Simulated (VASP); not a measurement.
# A VASP study of Sn (optB86b-vdW): structure first, properties next, part 2 of 4

Aim: relax Sn with optB86b-vdW, compute its properties on that cell and hold them against experiment. The start is a cell from a database of measured crystal structures.

VASP 6.6.1; optB86b-vdW; plane waves and PAW (Sn_d).

Still holding for the runs below: The k-mesh is coarse for a metal.

So far. Step 2 (Full relaxation (optB86b-vdW)): It ends with forces that vanish by symmetry and a pressure of 0.01 GPa. The volume lies +5.9 % from that of the database's start. Step 3 (Second relaxation): It ends with forces that vanish by symmetry and a pressure of -0.01 GPa. The relaxed cell has a = 6.596 Å (conventional setting).

The database entry behind the starting cell differs from later determinations by our own check (about 0.3 % short, nanocrystals), so it need not match the best structure at ambient conditions.

## Step 4: Single point with fields (optB86b-vdW)

The relaxed cell gets a fresh self-consistent run, on a basis set for its own volume, to fix the density and to check the remaining stress.

Contents of INCAR:

```
SYSTEM = Sn
PREC = Accurate
ENCUT = 400
EDIFF = 1E-06
NELM = 100
ISMEAR = 1
SIGMA = 0.2
LREAL = .FALSE.
ALGO = Normal
GGA = MK
AGGAC = 0
LUSE_VDW = .TRUE.
PARAM1 = 0.1234
PARAM2 = 1
LASPH = .TRUE.
NBANDS = 20
LORBIT = 11
LWAVE = .FALSE.
LCHARG = .TRUE.
ISIF = 2
LELF = .TRUE.
LVHAR = .TRUE.
```

Contents of POSCAR:

```
Sn
1.0
    0.0000000000      3.2979293446      3.2979293446
    3.2979293446      0.0000000000      3.2979293446
    3.2979293446      3.2979293446      0.0000000000
Sn
2
Direct
    0.0000000000      0.0000000000      0.0000000000
    0.2500000000      0.2500000000      0.2500000000
```

Contents of KPOINTS:

```
Automatic mesh
0
Gamma
5 5 5
0 0 0
```

PAW data sets: Sn_d (PBE family, release 64).

On the command line:

```sh
$ mpirun -np 2 vasp_std
```

Log:

```text
[banner, memory and clock lines left out]
running    2 mpi-ranks, on    1 nodes
 distrk:  each k-point on    2 cores,    1 groups
 distr:  one band on    1 cores,    2 groups

 POSCAR found type information on POSCAR Sn
 POSCAR found :  1 types and       2 ions
 [... a notice as in an earlier step ...]

 [... a notice as in an earlier step ...]

 LDA part: xc-table for (Slater+PW92), standard interpolation
 POSCAR, INCAR and KPOINTS ok, starting setup
 FFT: planning ... GRIDC
 FFT: planning ... GRID_SOFT
 FFT: planning ... GRID
 WAVECAR not read
 entering main loop
       N       E                     dE             d eps       ncg     rms          rms(c)
DAV:   1     0.212071488051E+03    0.21207E+03   -0.12833E+04   412   0.167E+03
DAV:   2     0.207486799067E+02   -0.19132E+03   -0.18817E+03   400   0.411E+02
DAV:   3    -0.630953603115E+00   -0.21380E+02   -0.21284E+02   464   0.135E+02
DAV:   4    -0.131516491010E+01   -0.68421E+00   -0.68401E+00   444   0.276E+01
DAV:   5    -0.134132026114E+01   -0.26155E-01   -0.26155E-01   564   0.499E+00    0.290E+00
DAV:   6    -0.129530853198E+01    0.46012E-01   -0.31429E-02   516   0.219E+00    0.168E+00
DAV:   7    -0.127238397571E+01    0.22925E-01   -0.49370E-02   412   0.226E+00    0.166E-01
DAV:   8    -0.127398051408E+01   -0.15965E-02   -0.53907E-03   436   0.818E-01    0.555E-02
DAV:   9    -0.127435082121E+01   -0.37031E-03   -0.42813E-04   460   0.130E-01    0.124E-02
DAV:  10    -0.127435919082E+01   -0.83696E-05   -0.24940E-05   488   0.514E-02    0.505E-03
DAV:  11    -0.127436328713E+01   -0.40963E-05   -0.71278E-06   328   0.134E-02    0.126E-03
DAV:  12    -0.127436331303E+01   -0.25901E-07   -0.19423E-07   304   0.388E-03
   1 F= -.12743633E+01 E0= -.12748820E+01  d E =0.155606E-02
```

Run time: 19 s. Hardware: 2 MPI ranks of Intel Xeon Platinum 8488C (Sapphire Rapids), shared host; peak memory 0.51 GiB; 33 s of CPU time.

From OUTCAR (step 4):

```text
  LATTYP: Found a face centered cubic cell.
 ALAT       =     6.5958586892

 Found     10 irreducible k-points:

   ENCUT  =  400.0 eV  29.40 Ry    5.42 a.u.   7.61  7.61  7.61*2*pi/ulx,y,z

   NELECT =      28.0000    total number of electrons

 E-fermi :   4.8778

 k-point     1 :       0.0000    0.0000    0.0000
  band No.  band energies     occupation
    ...
      8     -16.1836      2.00000
      9     -16.1784      2.00000
     10     -16.1784      2.00000
     11      -5.2690      2.00000
     12       3.9720      2.00000
     13       5.1379     -0.06934
     14       5.1379     -0.06934
     15       5.1379     -0.06933
     16       7.1711     -0.00000
     17       7.1711     -0.00000
    ...

 k-point     2 :       0.2000    0.0000    0.0000
  band No.  band energies     occupation
    ...
     10     -16.1507      2.00000
     11      -4.9076      2.00000
     12       1.6835      2.00000
     13       4.6012      2.06475
     14       4.6012      2.06475
     15       5.3693     -0.00280
     16       7.8523     -0.00000
     17       7.8523     -0.00000
     18       8.6568     -0.00000
     19      11.2709      0.00000
    ...

Total vdW correction in eV:      5.2026268

  Total       -0.0072223     -0.0072223     -0.0072223     -0.0000000      0.0000000     -0.0000000
  in kB       -0.1612991     -0.1612991     -0.1612991     -0.0000000      0.0000000     -0.0000000
  external PRESSURE =      -0.1612991 kB  Pullay stress =       0.0000000 kB

  energy-cutoff  :      400.00
  volume of cell :       71.74
      direct lattice vectors                 reciprocal lattice vectors
     0.000000000  3.297929345  3.297929345    -0.151610283  0.151610283  0.151610283
     3.297929345  0.000000000  3.297929345     0.151610283 -0.151610283  0.151610283
     3.297929345  3.297929345  0.000000000     0.151610283  0.151610283 -0.151610283

 POSITION                                       TOTAL-FORCE (eV/Angst)
 -----------------------------------------------------------------------------------
      0.00000      0.00000      0.00000         0.000000      0.000000      0.000000
      1.64896      1.64896      1.64896        -0.000000     -0.000000     -0.000000
 -----------------------------------------------------------------------------------
    total drift:                                0.000000     -0.000000      0.000000

  FREE ENERGIE OF THE ION-ELECTRON SYSTEM (eV)
  ---------------------------------------------------
  free  energy   TOTEN  =        -1.2743633130 eV

  energy  without entropy=       -1.2759193698  energy(sigma->0) =       -1.27488200

Total vdW correction in eV:      5.2026213

[... 7 parts as in an earlier step ...]

[... 5 further parts left out ...]
```

This step gave:

```
SCF cycles : 12
pressure   : -0.01613 GPa
```

Valence electrons inside each PAW sphere by angular momentum. Sphere charges, by row:

| atom | s (e) | p (e) | d (e) | tot (e) |
| --- | --- | --- | --- | --- |
| Sn1 | 1.165 | 1.174 | 9.963 | 12.3 |
| Sn2 | 1.165 | 1.174 | 9.963 | 12.3 |

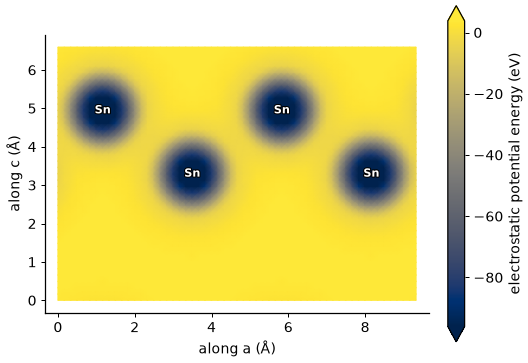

Electrostatic potential energy in the ac plane of a cell with a along [110], b along [-110] and c along [001] of the cube at fractional y = 0.000, with atoms of Sn within 0.2 Å of it. With pseudopotentials it is smooth inside the atoms' cores, unlike the true potential. The map starts off the cell's origin, so that atoms lie inside it.

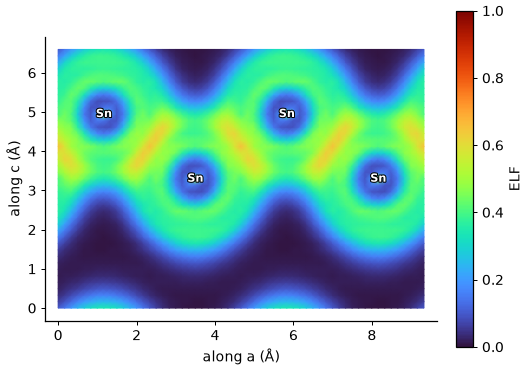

ELF in the ac plane of a cell with a along [110], b along [-110] and c along [001] of the cube at fractional y = 0.000, with atoms of Sn within 0.2 Å of it. It is the smooth field of the valence electrons, not physical close to the nuclei. The map starts off the cell's origin, so that atoms lie inside it.

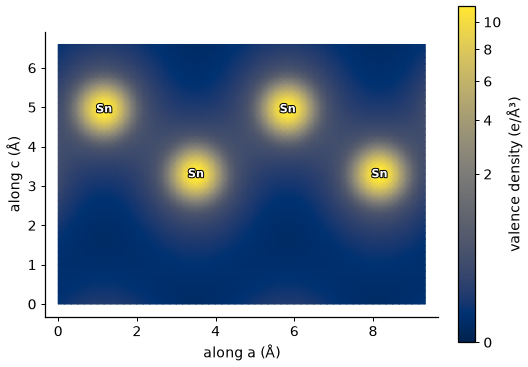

Valence density in the ac plane of a cell with a along [110], b along [-110] and c along [001] of the cube at fractional y = 0.000, with atoms of Sn within 0.2 Å of it. It is the smooth field of the valence electrons, not physical close to the nuclei. The map starts off the cell's origin, so that atoms lie inside it. The colour scale is stretched toward low values.

In this run the pressure is -0.02 GPa, small enough to go on.

## Step 5: Band structure (optB86b-vdW)

Levels along the symmetry lines show where the bands peak and cross; KPOINTS_OPT computes them in the converged potential.

INCAR, as its differences from that of step 4:

```diff
@@ -15,8 +15,6 @@
 LASPH = .TRUE.
-NBANDS = 20
+NBANDS = 26
 LORBIT = 11
 LWAVE = .FALSE.
-LCHARG = .TRUE.
-ISIF = 2
-LELF = .TRUE.
-LVHAR = .TRUE.
+LCHARG = .FALSE.
+KPAR = 2
```

POSCAR is that of step 4.

KPOINTS is that of step 4.

Contents of KPOINTS_OPT:

```
Line mode
16
Line-mode
Reciprocal
  0.00000000   0.00000000   0.00000000 GAMMA
  0.50000000   0.00000000   0.50000000 X

  0.50000000   0.00000000   0.50000000 X
  0.50000000   0.25000000   0.75000000 W

  0.50000000   0.25000000   0.75000000 W
  0.37500000   0.37500000   0.75000000 K

  0.37500000   0.37500000   0.75000000 K
  0.00000000   0.00000000   0.00000000 GAMMA

  0.00000000   0.00000000   0.00000000 GAMMA
  0.50000000   0.50000000   0.50000000 L

  0.50000000   0.50000000   0.50000000 L
  0.62500000   0.25000000   0.62500000 U

  0.62500000   0.25000000   0.62500000 U
  0.50000000   0.25000000   0.75000000 W

  0.50000000   0.25000000   0.75000000 W
  0.50000000   0.50000000   0.50000000 L

  0.50000000   0.50000000   0.50000000 L
  0.37500000   0.37500000   0.75000000 K

  0.62500000   0.25000000   0.62500000 U
  0.50000000   0.00000000   0.50000000 X
```

On the command line:

```sh
$ mpirun -np 2 vasp_std
```

Log:

```text
[... set-up lines as in an earlier step ...]
 entering main loop
       N       E                     dE             d eps       ncg     rms          rms(c)
DAV:   1     0.228456941733E+03    0.22846E+03   -0.12062E+04   552   0.130E+03
DAV:   2     0.273609525272E+02   -0.20110E+03   -0.19348E+03   520   0.363E+02
DAV:   3    -0.382284864567E+00   -0.27743E+02   -0.27549E+02   588   0.118E+02
DAV:   4    -0.130968699504E+01   -0.92740E+00   -0.92683E+00   598   0.241E+01
DAV:   5    -0.134133437846E+01   -0.31647E-01   -0.31645E-01   732   0.417E+00    0.290E+00
DAV:   6    -0.129531378214E+01    0.46021E-01   -0.26226E-02   688   0.167E+00    0.168E+00
DAV:   7    -0.127234457406E+01    0.22969E-01   -0.40759E-02   544   0.175E+00    0.169E-01
DAV:   8    -0.127399445210E+01   -0.16499E-02   -0.58672E-03   554   0.662E-01    0.533E-02
DAV:   9    -0.127434789058E+01   -0.35344E-03   -0.44929E-04   570   0.140E-01    0.122E-02
DAV:  10    -0.127435915069E+01   -0.11260E-04   -0.24159E-05   648   0.300E-02    0.584E-03
DAV:  11    -0.127436340905E+01   -0.42584E-05   -0.52127E-06   464   0.123E-02    0.613E-04
DAV:  12    -0.127436332331E+01    0.85739E-07   -0.20524E-07   428   0.475E-03
   1 F= -.12743633E+01 E0= -.12748821E+01  d E =0.155623E-02
 Start KPOINTS_OPT (optional k-point list driver)
k-point batch [1-10\160]
       N       E                     dE             ncg
DAV:   1    -0.802297077160E+03   -0.31431E+04      558
DAV:   2    -0.286241151307E+04   -0.20601E+04      552
DAV:   3    -0.313994342722E+04   -0.27753E+03      568
DAV:   4    -0.314986605230E+04   -0.99226E+01      554
DAV:   5    -0.315021108886E+04   -0.34504E+00      746
DAV:   6    -0.315021420270E+04   -0.31138E-02      584
DAV:   7    -0.315021431089E+04   -0.10820E-03      754
DAV:   8    -0.315021431198E+04   -0.10842E-05      424
DAV:   9    -0.315021431210E+04   -0.11809E-06      316
[...]
k-point batch [151-160\160]
       N       E                     dE             ncg
DAV:   1    -0.913677302887E+03   -0.88624E+04      538
DAV:   2    -0.297404000138E+04   -0.20604E+04      520
DAV:   3    -0.324422622114E+04   -0.27019E+03      656
DAV:   4    -0.325302589791E+04   -0.87997E+01      592
DAV:   5    -0.325334606742E+04   -0.32017E+00      754
DAV:   6    -0.325335014266E+04   -0.40752E-02      646
DAV:   7    -0.325335026282E+04   -0.12015E-03      752
DAV:   8    -0.325335026411E+04   -0.12923E-05      524
DAV:   9    -0.325335026423E+04   -0.12213E-06      376
```

Wall time 79 s (2 MPI ranks); peak memory 0.69 GiB.

Parts of OUTCAR (step 5):

```text
   k-points           NKPTS =     10   k-points in BZ     NKDIM =     10   number of bands    NBANDS=     26

   NELECT =      28.0000    total number of electrons

 E-fermi :   4.8778

 k-point     1 :       0.0000    0.0000    0.0000
  band No.  band energies     occupation
    ...
      8     -16.1835      2.00000
      9     -16.1784      2.00000
     10     -16.1784      2.00000
     11      -5.2690      2.00000
     12       3.9720      2.00000
     13       5.1379     -0.06933
     14       5.1379     -0.06933
     15       5.1379     -0.06933
     16       7.1711     -0.00000
     17       7.1711     -0.00000
    ...

Total vdW correction in eV:      5.2026233

  Total       -0.0081691     -0.0081691     -0.0081691     -0.0000000      0.0000000     -0.0000000
  in kB       -0.1824448     -0.1824448     -0.1824448     -0.0000000      0.0000000     -0.0000000
  external PRESSURE =      -0.1824448 kB  Pullay stress =       0.0000000 kB

 POSITION                                       TOTAL-FORCE (eV/Angst)
 -----------------------------------------------------------------------------------
      0.00000      0.00000      0.00000         0.000000      0.000000      0.000000
      1.64896      1.64896      1.64896        -0.000000     -0.000000     -0.000000
 -----------------------------------------------------------------------------------
    total drift:                                0.000000      0.000000      0.000000

  FREE ENERGIE OF THE ION-ELECTRON SYSTEM (eV)
  ---------------------------------------------------
  free  energy   TOTEN  =        -1.2743633233 eV

  energy  without entropy=       -1.2759195498  energy(sigma->0) =       -1.27488207

Total vdW correction in eV:      5.2026300

[... 9 parts as in an earlier step ...]

[... 7 further parts left out ...]
```

Spin-orbit coupling is off here; with elements this heavy it splits and shifts levels by tenths of an eV or more.

This step gave:

* bands: 26
* pressure: -0.01824 GPa

Electronic bands along the path, in eV, zero at the Fermi level; # counts the bands kept:

| point | #1 | #2 | #3 | #4 | #5 | #6 | #7 | #8 |
| --- | --- | --- | --- | --- | --- | --- | --- | --- |
| Γ | -10.15 | -0.91 | 0.26 | 0.26 | 0.26 | 2.29 | 2.29 | 2.29 |
| X | -7.22 | -7.22 | -2.14 | -2.14 | 1.01 | 1.01 | 7.53 | 7.53 |
| W | -7.17 | -7.17 | -2.68 | -2.68 | 3.40 | 3.40 | 4.18 | 4.18 |
| K | -7.61 | -6.75 | -2.99 | -1.80 | 1.26 | 3.43 | 5.68 | 5.96 |
| Γ | -10.15 | -0.91 | 0.26 | 0.26 | 0.26 | 2.29 | 2.29 | 2.29 |
| L | -8.62 | -5.98 | -0.88 | -0.88 | 0.02 | 3.36 | 3.36 | 5.82 |
| U | -7.61 | -6.75 | -2.99 | -1.80 | 1.26 | 3.43 | 5.68 | 5.96 |
| W | -7.17 | -7.17 | -2.68 | -2.68 | 3.40 | 3.40 | 4.18 | 4.18 |
| L | -8.62 | -5.98 | -0.88 | -0.88 | 0.02 | 3.36 | 3.36 | 5.82 |
| K | -7.61 | -6.75 | -2.99 | -1.80 | 1.26 | 3.43 | 5.68 | 5.96 |
| jump to U | -7.61 | -6.75 | -2.99 | -1.80 | 1.26 | 3.43 | 5.68 | 5.96 |
| X | -7.22 | -7.22 | -2.14 | -2.14 | 1.01 | 1.01 | 7.53 | 7.53 |

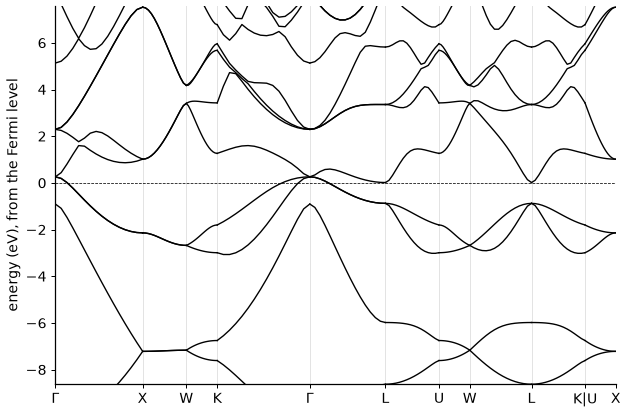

Electronic bands along the path.

There is no gap at this level.

## Step 6: Total and projected DOS (optB86b-vdW)

A density of states needs more k-points than a total energy; ISMEAR = -5 takes tetrahedra, and LORBIT projects the states on the PAW spheres. The mesh is finer than in the run before.

INCAR, as its differences from that of step 5:

```diff
@@ -5,3 +5,3 @@
 NELM = 100
-ISMEAR = 1
+ISMEAR = -5
 SIGMA = 0.2
@@ -20 +20,2 @@
 KPAR = 2
+NEDOS = 2001
```

POSCAR is that of step 5.

Contents of KPOINTS:

```
Automatic mesh
0
Gamma
8 8 8
0 0 0
```

On the command line:

```sh
$ mpirun -np 2 vasp_std
```

Log:

```text
[... set-up lines as in an earlier step ...]
 entering main loop
       N       E                     dE             d eps       ncg     rms          rms(c)
DAV:   1     0.228457657891E+03    0.22846E+03   -0.11750E+04  1594   0.131E+03
DAV:   2     0.262088559362E+02   -0.20225E+03   -0.19615E+03  1532   0.358E+02
DAV:   3    -0.474851119207E+00   -0.26684E+02   -0.26508E+02  1758   0.116E+02
DAV:   4    -0.137267716656E+01   -0.89783E+00   -0.89704E+00  1784   0.241E+01
DAV:   5    -0.140440182870E+01   -0.31725E-01   -0.31714E-01  2230   0.414E+00    0.287E+00
DAV:   6    -0.136000882852E+01    0.44393E-01   -0.23532E-02  2034   0.166E+00    0.167E+00
DAV:   7    -0.133849421556E+01    0.21515E-01   -0.39311E-02  1688   0.175E+00    0.166E-01
DAV:   8    -0.133991359804E+01   -0.14194E-02   -0.57056E-03  1660   0.674E-01    0.509E-02
DAV:   9    -0.134018360719E+01   -0.27001E-03   -0.44694E-04  1664   0.157E-01    0.147E-02
DAV:  10    -0.134018064376E+01    0.29634E-05   -0.26521E-05  2002   0.336E-02    0.571E-03
DAV:  11    -0.134018236095E+01   -0.17172E-05   -0.50885E-06  1396   0.129E-02    0.741E-04
DAV:  12    -0.134018237008E+01   -0.91309E-08   -0.24682E-07  1228   0.541E-03
   1 F= -.13401824E+01 E0= -.13401824E+01  d E =0.000000E+00
 -----------------------------------------------------------------------------
|                                                                             |
|           W    W    AA    RRRRR   N    N  II  N    N   GGGG   !!!           |
|           W    W   A  A   R    R  NN   N  II  NN   N  G    G  !!!           |
|           W    W  A    A  R    R  N N  N  II  N N  N  G       !!!           |
|           W WW W  AAAAAA  RRRRR   N  N N  II  N  N N  G  GGG   !            |
|           WW  WW  A    A  R   R   N   NN  II  N   NN  G    G                |
|           W    W  A    A  R    R  N    N  II  N    N   GGGG   !!!           |
|                                                                             |
|     Tetrahedron method does not include variations of the Fermi             |
|     occupations, so forces and stress will be inaccurate. We suggest        |
|     using a different smearing scheme ISMEAR = 1 or 2 for metals in         |
|     relaxations.                                                            |
|                                                                             |
 -----------------------------------------------------------------------------
```

Elapsed: 39 s, on 2 MPI ranks; peak memory 0.7 GiB.

OUTCAR, selected parts (step 6):

```text
   k-points           NKPTS =     29   k-points in BZ     NKDIM =     29   number of bands    NBANDS=     26

   NELECT =      28.0000    total number of electrons

 E-fermi :   5.0210

 k-point     1 :       0.0000    0.0000    0.0000
  band No.  band energies     occupation
    ...
     10     -16.1942      2.00000
     11      -5.2788      2.00000
     12       3.9601      2.00000
     13       5.1277      1.67111
     14       5.1277      1.67109
     15       5.1277      0.00000
     16       7.1648      0.00000
     17       7.1648      0.00000
     18       7.1649      0.00000
     19      10.0001      0.00000
    ...

Total vdW correction in eV:      5.1985270

  Total       -0.0918232     -0.0918232     -0.0918232      0.0000000      0.0000000     -0.0000000
  in kB       -2.0507316     -2.0507316     -2.0507316      0.0000000      0.0000000     -0.0000000
  external PRESSURE =      -2.0507316 kB  Pullay stress =       0.0000000 kB

  FREE ENERGIE OF THE ION-ELECTRON SYSTEM (eV)
  ---------------------------------------------------
  free  energy   TOTEN  =        -1.3401823701 eV

  energy  without entropy=       -1.3401823701  energy(sigma->0) =       -1.34018237

Total vdW correction in eV:      5.1985318

[... 8 parts as in an earlier step ...]

[... 9 further parts left out ...]
```

With tetrahedra the forces and stress of a metal are not exact derivatives of the energy.

This step gave:

- irreducible k-points: 29
- free energy (TOTEN): -1.340 eV
- Fermi energy: 5.021 eV
- pressure: -0.2051 GPa
- DOS at the Fermi level: 0.03935 states/eV/cell

The density of states has structure finer than the step of the table below, so its rows give means over 2 eV, whole bins alone (the curve runs from -12.0 to 7.83 eV). Peaks (eV: height): total -2.1: 2.24, 1.3: 2.35, 3.1: 2.36, 4.2: 2.25; Sn p -3.0: 0.846, -2.1: 1.07, 3.1: 0.749, 5.3: 0.775; Sn s -8.8: 0.826, -6.1: 0.681, 1.3: 0.414; Sn d 3.1: 0.201, 4.2: 0.219, 5.3: 0.161, 7.5: 0.292.

States under -12.0 eV and over 7.8 eV are left out. Table of density of states by energy, zero at the Fermi level; means over each step; values in states/eV/cell:

| energy (eV) | total | Sn p | Sn s | Sn d |
| --- | --- | --- | --- | --- |
| -10 | 0.314 | 0.00756 | 0.189 | 0.00119 |
| -8 | 0.713 | 0.0371 | 0.429 | 0.00644 |
| -6 | 0.743 | 0.101 | 0.395 | 0.00997 |
| -4 | 0.278 | 0.0700 | 0.102 | 0.00435 |
| -2 | 1.72 | 0.826 | 0.0430 | 0.0291 |
| 0 | 0.380 | 0.166 | 0.0395 | 0.0136 |
| 2 | 1.46 | 0.432 | 0.188 | 0.0867 |
| 4 | 1.60 | 0.533 | 0.0561 | 0.145 |
| 6 | 1.37 | 0.376 | 0.0455 | 0.141 |

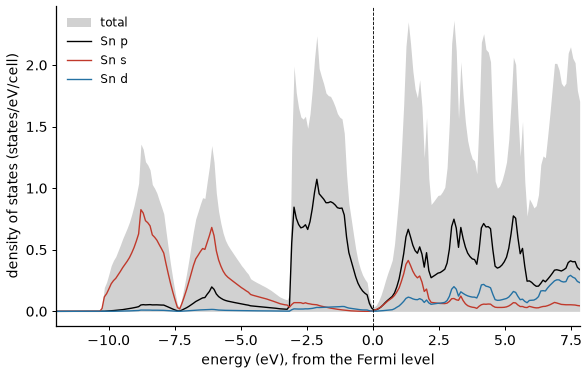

Density of states against energy.

The finer mesh and the other smearing move the Fermi level by +0.14 eV from the 5×5×5 run, one measure of the sampling error in the zero of the bands above. Of the states within 0.3 eV of the Fermi level, the largest shares in the PAW spheres are Sn p 47 % and Sn s 9 %. The rest lies in smaller channels or between the spheres.

(Part 2 of 4 ends here.)

[Lines on the potential files, build, host, timing and source positions are cut from VASP's logs without a mark.]

[Logs are printed without paths, hosts, clocks, repeated set-up lines and the standing remarks that a program may print on its own settings, such as how far it seeks lower states.]

[Hosts, paths, dates, database ids (printed as entryN), source tags and the programs' standing remarks are cut or masked in the printed files.]

[A measured line is paired with the nearest computed mode of its activity, which favours agreement.]

[In band tables of VASP the shares of atoms and orbitals are scaled to a sum of 1 inside the atoms' spheres.]
